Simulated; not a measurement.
Single-point calculation of GaP

GaP (2 atoms in the cell), computed with DFT PBE, scalar-relativistic, plane waves, PAW, no spin polarisation.

The structure derives from an entry of the Crystallography Open Database. It belongs to a series of runs on one base structure; here: band edges of the strained film's bulk.

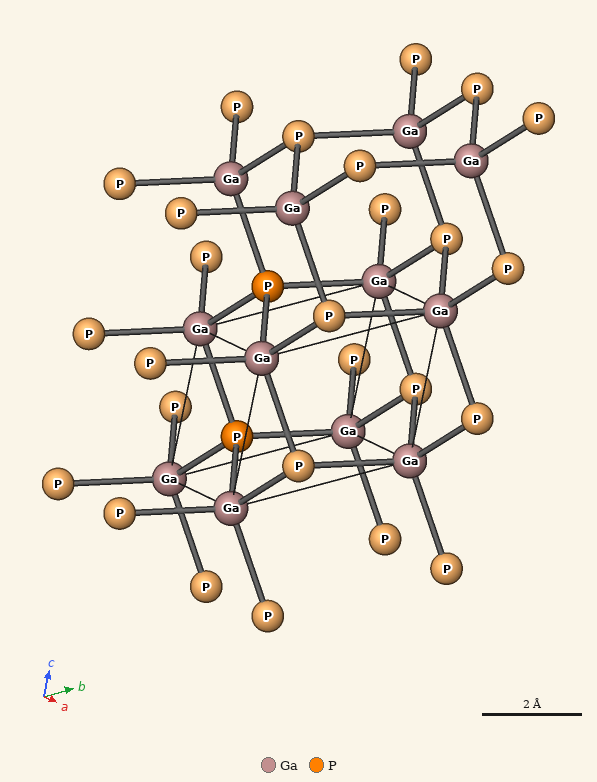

Fig. 1: The structure (ball-and-stick view of the reduced cell, repeated 1 × 1 × 2, seen slightly off an axis; neighbours outside the cell are drawn fainter). Near neighbours in the crystal (not all of them lie inside the picture): Ga has 4 P at 2.37 to 2.38 Å; P has 4 Ga at 2.37 to 2.38 Å.

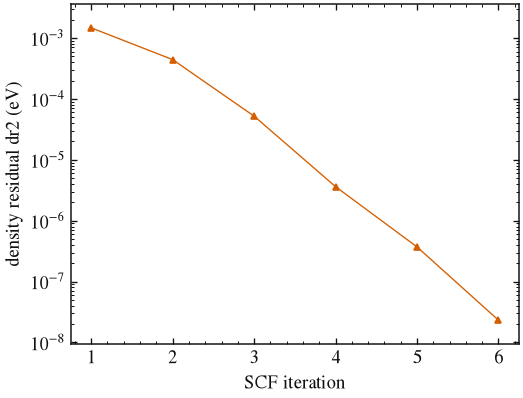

Fig. 2: Convergence of the self-consistent field: density residual dr2 against the SCF iteration. The residual falls at every step.

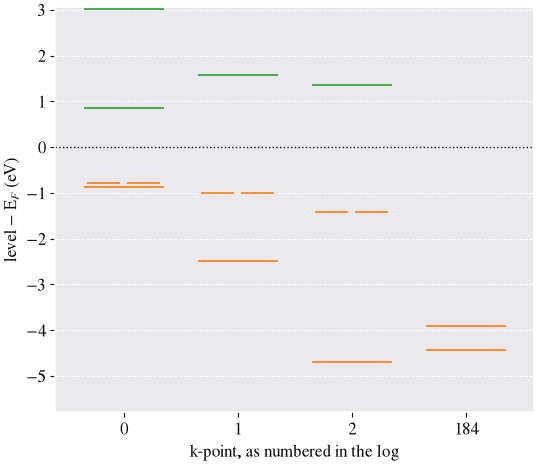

Fig. 3: Kohn–Sham levels near the Fermi level (dotted) at the few k-points that the log prints; levels within 0.02 eV of each other stand side by side. Among these points the highest filled and lowest empty levels are 1.64 eV apart; the gap on the full mesh, 1.58 eV, has an edge at a point that isn't printed.

The input that produced these results follows, with the program's output.

**Input**
```yaml
crystal:
  lattice:
    - [3.8677061084, 0.0, 0.0]
    - [-1.9338530542, 3.3495317268, 0.0003413668]
    - [0.0, 2.2333475836, 3.18805952]
  atoms:
    - { symbol: Ga, position: [-0.0004124517, -0.0008249034, 0.0012344961] }
    - { symbol: P, position: [0.7504124517, 0.5008249034, 0.7487655039] }
basis:
  ecutwfc: 420
kpoints:
  mp_grid: { grid: [9, 9, 8] }
  band_path: { path: [VBM, CBM], npoints: 2 }
hamiltonian:
  xc: pbe
scf:
  occupations: { method: gaussian, width: 0.02 }
output:
  forces: true
  stress: true
  eigenvalues: true
```

Launch command:
```bash
dft run input.yaml --threads 4 --pin off --max-ram 10240MiB --backend cpu --events-out ev --progress --plain --runs-dir out
```

**What the program printed**
```
Engine: dft, x86_64-unknown-linux-gnu
Pseudopotentials: kind: paw
Pseudopotential: Ga, paw, valence charge 13, recommended cutoff 420 eV (normal), Ga.paw
Pseudopotential: P, paw, valence charge 5, recommended cutoff 420 eV (normal), P.paw
Functional definition: PBE
  parameter kappa = 0.804
  parameter beta = 0.06672455060314922
  exchange = pbe_x(kappa = kappa, mu = beta*pi^2/3)
  correlation = pbe_c(beta = beta)
Crystal: 2 atoms, lattice volume = 41.298 Å³
Basis set: ecut = 420 eV, 845 PW (Γ), exchange–correlation on 54×54×54 points (8 copies of the dense FFT grid, shifted against one another)
Bands: 13, of which v1, the nominal top of the filled ones, is band 9 counted from 1 (8 counted from 0)
Symmetry: 2 space group operations
Space group: Cm (ITA 8), of the structure as read, at distance tolerance 3.5e-5 Å
k-points: 185 of 648 (time reversal used)
Non-local potential: Ga, projectors of the file, l = 0: 2, l = 1: 2, l = 2: 3, l = 3: 1
Non-local potential: P, projectors of the file, l = 0: 2, l = 1: 2, l = 2: 2
PAW form: soft (Blöchl's): semilocal exchange-correlation on the pseudo side does not see the compensation charge
PAW one-centre angular grid: Ga, 590 points (default); XC on 64 Gauss nodes
PAW one-centre angular grid: P, 110 points (default); XC on 64 Gauss nodes
Initial density: superposition of atomic densities (neutral atoms: chi_scale 0, normalization atom), corrected by the library's trained network
Initial wavefunctions: pseudopotential atomic-orbital guess
Functional: x = pbe(κ = 0.804, μ = 0.2195149727645171), c = pbe(β = 0.06672455060314922)
SCF iter   1: F=—  HF=-4539.557635 eV  |F-HF|=—  |Δ(HF+E_count)|=         —  Δρ=1.59e-3  dr2=1.47e-3  ethr=1.77e-3  ⟨swp⟩=6.5  Hψ=16426  notcnv=0
preconditioner: auto → none  [insulator: Δε(μ)=1.575 eV  Ē_g=15.426 eV  σ=0.020 eV  W_gap=1.00  n_scr=14 (ndim 8)  ℏωp=24.5 eV  f_vac=0.014  D(μ)=0.00/eV (n_scr^D=0)  ε∞_Penn≈3.5]
SCF iter   2: F=—  HF=-4539.556792 eV  |F-HF|=—  |Δ(HF+E_count)|=   8.42e-4  Δρ=1.22e-3  dr2=4.42e-4  ethr=8.17e-6  ⟨swp⟩=2.6  Hψ=6447  notcnv=0
SCF iter   3: F=—  HF=-4539.556616 eV  |F-HF|=—  |Δ(HF+E_count)|=   1.76e-4  Δρ=3.77e-4  dr2=5.21e-5  ethr=2.45e-6  ⟨swp⟩=2.0  Hψ=4737  notcnv=0
SCF iter   4: F=—  HF=-4539.556662 eV  |F-HF|=—  |Δ(HF+E_count)|=   4.61e-5  Δρ=1.08e-4  dr2=3.62e-6  ethr=2.90e-7  ⟨swp⟩=3.0  Hψ=4074  notcnv=0
SCF iter   5: F=—  HF=-4539.556665 eV  |F-HF|=—  |Δ(HF+E_count)|=   2.98e-6  Δρ=3.08e-5  dr2=3.71e-7  ethr=2.01e-8  ⟨swp⟩=2.0  Hψ=4067  notcnv=0
SCF iter   6: F=-4539.556666 eV  HF=-4539.556666 eV  |F-HF|=2.32e-8  |Δ(HF+E_count)|=   3.95e-7  Δρ=9.60e-6  dr2=2.32e-8  ethr=5.56e-10  ⟨swp⟩=7.0  Hψ=12801  notcnv=0
SCF 1 converged in 6 iterations: F = -4539.556666 eV  dr2 = 2.32e-8
  greatest PAW one-centre occupation: 0.994 electrons in one spin orbital (limit 2), on the Ga atom at site 0 (counted from 0), in its partial waves of l = 2
NSCF: frozen V_eff on 68 k-points
NSCF: frozen V_eff on 68 k-points
NSCF: frozen V_eff on 68 k-points
NSCF: frozen V_eff on 68 k-points
NSCF: frozen V_eff on 68 k-points
NSCF: frozen V_eff on 68 k-points
NSCF: frozen V_eff on 2 k-points
NSCF: frozen V_eff on 22 k-points
NSCF: frozen V_eff on 46 k-points
NSCF: frozen V_eff on 41 k-points
NSCF: frozen V_eff on 17 k-points
NSCF: frozen V_eff on 17 k-points
NSCF: frozen V_eff on 3 k-points
SCF converged after 6 iterations
Free energy (F): -4539.556666 eV
Harris-Foulkes:  -4539.556666 eV  (|F-HF|=2.32e-8)
Internal energy: -4539.556666 eV  (E = F + TS)
E sigma→0 (E₀):  -4539.556666 eV
Fermi energy:    7.650226 eV
--- Per-component energies (eV) ---
  E_band       = -61.887499
  E_kinetic    = 185.685470
  E_local      = -2213.828200  (includes V_loc(G=0)·N_el)
  E_nonlocal   = 458.825259
  E_hartree    = 1022.635634
  E_xc         = -130.467354
  E_vxc        = -118.616395  (∫ρ·V_xc dr)
  E_paw        = -2558.483644  (= ΣΔE_a)
  E_vpaw       = -419.218579  (= ΣTr[D̂ρ^β])
  E_aug_tail   = -0.000098  (compensation charges beyond the density's cutoff)
  E_ewald      = -1303.923734
  E_smearing   = -0.000000  (= −TS)
  E_closure    = -0.000000  (closes the sum)
  Σ components = -4539.556666   (vs F -4539.556666, Δ=0.00e0)
--- Forces (eV/Å), atoms counted from 1 ---
  atom   1  Ga     0.00000000    -0.00000066     0.00031113
  atom   2  P     -0.00000000     0.00000028    -0.00031296
  max |Σ_I F_I| component: 1.83e-6 eV/Å
--- Stress (GPa, compression-positive) ---
        1.239101       0.000000       0.000000
        0.000000       1.229496       0.000218
        0.000000       0.000218      -0.001041
  P = ⅓ Tr σ = 0.8225 GPa (8.225 kbar)
--- Band table (eV; the first three rows and the last of 185) ---
  k-point 0: bands = ["-7.6640", "-7.6638", "-7.6634", "-7.5702", "-7.5701", "-5.5085", "6.7879", "6.8580", "6.8582", "8.4942", "10.6588", "10.7611", "10.7625"]
  k-point 1: bands = ["-7.6755", "-7.6597", "-7.6596", "-7.5702", "-7.5700", "-5.3146", "5.1525", "6.6415", "6.6419", "9.2303", "11.0937", "11.0950", "11.1843"]
  k-point 2: bands = ["-7.7025", "-7.6506", "-7.6504", "-7.5690", "-7.5689", "-4.7659", "2.9537", "6.2290", "6.2297", "9.0008", "11.5896", "11.5904", "13.0343"]
  k-point 184: bands = ["-7.7554", "-7.6280", "-7.6082", "-7.5837", "-7.5620", "-2.6014", "0.4071", "3.2086", "3.7510", "11.3231", "11.7714", "12.6444", "13.3708"]
```

**Results in brief**

- outcome: converged
- space group (tolerance 0.01 Å): R3m (160)
- electrons treated: 18
- free energy: −4539.5567 eV
- Fermi energy: 7.650 eV
- gap on the k-point mesh: 1.58 eV
- gap on the band path: 1.56 eV
- pressure: 0.82 GPa
- largest force (length of the vector): under 0.001 eV/Å
- hardware: 4 threads of AMD EPYC (Zen 3), 32 GiB of memory available, shared host
- wall time: 6.1 s (CPU time 22 s)
- peak memory: 0.47 GiB
